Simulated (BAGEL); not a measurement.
# CH4O (SMILES CO) at PBE0/def2-TZVP (density fitting with qzvpp-jkfit)

Aim: the energy change on altering one bond length of CH4O at PBE0/def2-TZVP (density fitting with qzvpp-jkfit), from 2 runs. 

Program for the calculation: BAGEL 1.2.2.

16 further runs of the same task are left out: 16 set aside as unsound or not needed.

**The experiment to reproduce.**

From NIST CCCBDB, for the gas: dipole moment 1.7 D.

The runs below are set against these values where they give the same quantity.

**1. The system as given**

CH4O has 6 atoms, charge 0, and is taken as a singlet. As SMILES, `CO`. Geometry: relaxed at PBE0-D4/def2-TZVP.

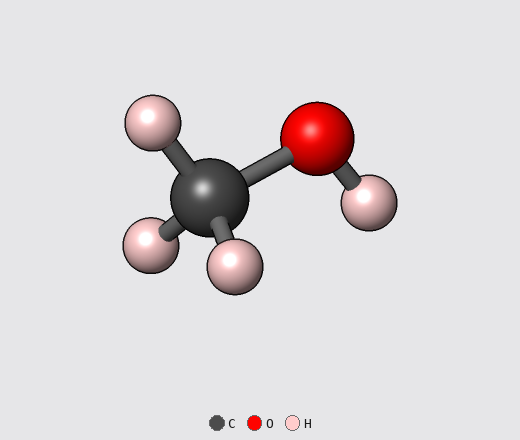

The structure, seen from a chosen angle (carbon dark grey, oxygen red, hydrogen pink).

**2. The energy at PBE0/def2-TZVP (density fitting with qzvpp-jkfit)**

dft.json

```json
{ "bagel" : [

{
  "title" : "molecule",
  "basis" : "def2-tzvp.json",
  "df_basis" : "qzvpp-jkfit",
  "angstrom" : true,
  "geometry" : [
    { "atom" : "C", "xyz" : [      -0.088400,      -0.207400,      -0.275700 ] },
    { "atom" : "O", "xyz" : [      -0.165000,       0.316500,       1.030100 ] },
    { "atom" : "H", "xyz" : [      -0.864700,      -0.968400,      -0.360900 ] },
    { "atom" : "H", "xyz" : [       0.878800,      -0.683600,      -0.479200 ] },
    { "atom" : "H", "xyz" : [      -0.272700,       0.554400,      -1.043400 ] },
    { "atom" : "H", "xyz" : [       0.512100,       0.988500,       1.129100 ] }
  ]
},

{ "title" : "ks", "xc_func" : "pbe0" },

{ "title" : "print", "file" : "orbitals.molden", "orbitals" : true }

]}
```

The basis set def2-TZVP is read from a file made from the Basis Set Exchange's data (not shown).

Command:

```sh
$ BAGEL_NUM_THREADS=1 BAGEL dft.json > dft.out
```

The log of the run:

```text
* using 1 threads per process

  ===============================================================
  ===============================================================

  *** Geometry ***

  { "atom" : "C", "xyz" : [     -0.167052,     -0.391929,     -0.520997 ] },
  { "atom" : "O", "xyz" : [     -0.311805,      0.598098,      1.946607 ] },
  { "atom" : "H", "xyz" : [     -1.634046,     -1.830011,     -0.682002 ] },
  { "atom" : "H", "xyz" : [      1.660691,     -1.291817,     -0.905557 ] },
  { "atom" : "H", "xyz" : [     -0.515328,      1.047664,     -1.971740 ] },
  { "atom" : "H", "xyz" : [      0.967729,      1.867994,      2.133690 ] },

  Number of auxiliary basis functions:      224

  Since a DF basis is specified, we compute 2- and 3-index integrals:
    o Being stored without compression. Storage requirement is 0.013 GB

  Number of basis functions:       86
  Number of electrons      :       18

    * METHOD: MOLECULE                             0.05

  *** Kohn-Sham DFT ***

    * Removing 9177 points whose weight is below 1.00e-10
    * Grid points: 80259

  === Nuclear Repulsion ===
    40.4580026066

       - DIIS with orbital gradients will be used.

  === KS iteration (pbe0 / def2-tzvp.json) ===
      0        -93.70807999          0.19720712           0.15
      1        -94.08203402          0.14518427           0.15
      2        -96.10189746          0.23116948           0.15
      3       -110.66327860          0.14223764           0.15
      4       -113.39274813          0.09979705           0.15
      5       -114.48556365          0.07219541           0.15
      6       -115.05784537          0.05155797           0.15
      7       -115.47726921          0.02802744           0.15
      8       -115.63667469          0.00182769           0.15
      9       -115.63731028          0.00017281           0.15
     10       -115.63731511          0.00002620           0.15
     11       -115.63731525          0.00000655           0.15
     12       -115.63731525          0.00000325           0.15
     13       -115.63731526          0.00000044           0.15
     14       -115.63731526          0.00000009           0.15
     15       -115.63731526          0.00000001           0.15
     16       -115.63731526          0.00000000           0.15
    * SCF iteration converged.

    * Permanent dipole moment:
           (   -0.445395,    -0.213876,     0.435298) a.u.

    * METHOD: KS                                   2.81

    * METHOD: PRINT                                0.01

  ===============================================================
```

Wall time 3.3 s (1 thread of Arm Neoverse V2, shared host); peak memory 0.32 GiB.

**3. The distorted shape at the same level**

input.json

```json
{ "bagel" : [

{
  "title" : "molecule",
  "basis" : "def2-tzvp.json",
  "df_basis" : "qzvpp-jkfit",
  "angstrom" : true,
  "geometry" : [
    { "atom" : "C", "xyz" : [      -0.291520,      -0.408990,      -0.305399 ] },
    { "atom" : "O", "xyz" : [      -0.368120,       0.114910,       1.000401 ] },
    { "atom" : "H", "xyz" : [      -1.067820,      -1.169990,      -0.390599 ] },
    { "atom" : "H", "xyz" : [       0.675680,      -0.885190,      -0.508899 ] },
    { "atom" : "H", "xyz" : [      -0.475820,       0.352810,      -1.073099 ] },
    { "atom" : "H", "xyz" : [       0.512100,       0.988500,       1.129100 ] }
  ]
},

{ "title" : "ks", "xc_func" : "pbe0" },

{ "title" : "print", "file" : "orbitals.molden", "orbitals" : true }

]}
```

The basis set def2-TZVP is read from a file made from the Basis Set Exchange's data (not shown).

Command:

```sh
$ BAGEL_NUM_THREADS=1 BAGEL input.json > input.out
```

The log of the run:

```text
* using 1 threads per process

  ===============================================================
  ===============================================================

  *** Geometry ***

  { "atom" : "C", "xyz" : [     -0.550893,     -0.772879,     -0.577120 ] },
  { "atom" : "O", "xyz" : [     -0.695646,      0.217148,      1.890484 ] },
  { "atom" : "H", "xyz" : [     -2.017887,     -2.210961,     -0.738125 ] },
  { "atom" : "H", "xyz" : [      1.276850,     -1.672767,     -0.961680 ] },
  { "atom" : "H", "xyz" : [     -0.899169,      0.666714,     -2.027863 ] },
  { "atom" : "H", "xyz" : [      0.967729,      1.867994,      2.133690 ] },

  Number of auxiliary basis functions:      224

  Since a DF basis is specified, we compute 2- and 3-index integrals:
    o Being stored without compression. Storage requirement is 0.013 GB

  Number of basis functions:       86
  Number of electrons      :       18

    * METHOD: MOLECULE                             0.05

  *** Kohn-Sham DFT ***

    * Removing 8833 points whose weight is below 1.00e-10
    * Grid points: 80603

  === Nuclear Repulsion ===
    39.2323084657

       - DIIS with orbital gradients will be used.

  === KS iteration (pbe0 / def2-tzvp.json) ===
      0        -93.40613419          0.19068041           0.15
      1        -94.92946057          0.13941429           0.15
      2        -98.05750241          0.24746367           0.15
      3       -109.34845779          0.15388889           0.15
      4       -112.11012816          0.12091768           0.16
      5       -113.67594564          0.09066493           0.16
      6       -114.36994766          0.07249949           0.16
      7       -114.68190465          0.06113284           0.15
      8       -115.57993249          0.00791346           0.15
      9       -115.59295714          0.00147403           0.15
     10       -115.59337392          0.00030817           0.15
     11       -115.59339185          0.00005305           0.16
     12       -115.59339241          0.00001315           0.15
     13       -115.59339245          0.00000077           0.16
     14       -115.59339245          0.00000014           0.15
     15       -115.59339245          0.00000006           0.15
     16       -115.59339245          0.00000002           0.15
     17       -115.59339245          0.00000000           0.16
    * SCF iteration converged.

    * Permanent dipole moment:
           (   -0.475537,    -0.243395,     0.431618) a.u.

    * METHOD: KS                                   3.07

    * METHOD: PRINT                                0.01

  ===============================================================
```

Run time: 3.3 s. Hardware: 1 thread of Arm Neoverse V2, shared host; peak memory 0.32 GiB.

**4. Summary of results**

Level: PBE0/def2-TZVP (density fitting with qzvpp-jkfit).

| quantity | value |
| --- | --- |
| first shape: total energy | -115.63732 Eh |
| first shape: dipole moment | 1.67 D |
| first shape: HOMO energy | -7.88 eV |
| first shape: LUMO energy | 1.11 eV |
| first shape: HOMO–LUMO gap | 8.99 eV |
| distorted shape: total energy | -115.59339 Eh |
| distorted shape: dipole moment | 1.75 D |
| distorted shape: HOMO energy | -7.69 eV |
| distorted shape: LUMO energy | -0.46 eV |
| distorted shape: HOMO–LUMO gap | 7.23 eV |
| energy change with the O2–H6 bond stretched from 0.959 to 1.247 Å | 1.195 eV |

With the O2–H6 bond stretched from 0.959 to 1.247 Å the energy rises by 1.20 eV (115 kJ/mol). The measured dipole moment is 1.70 D (NIST CCCBDB); the computed value is 0.03 D (1.5 %) too low.
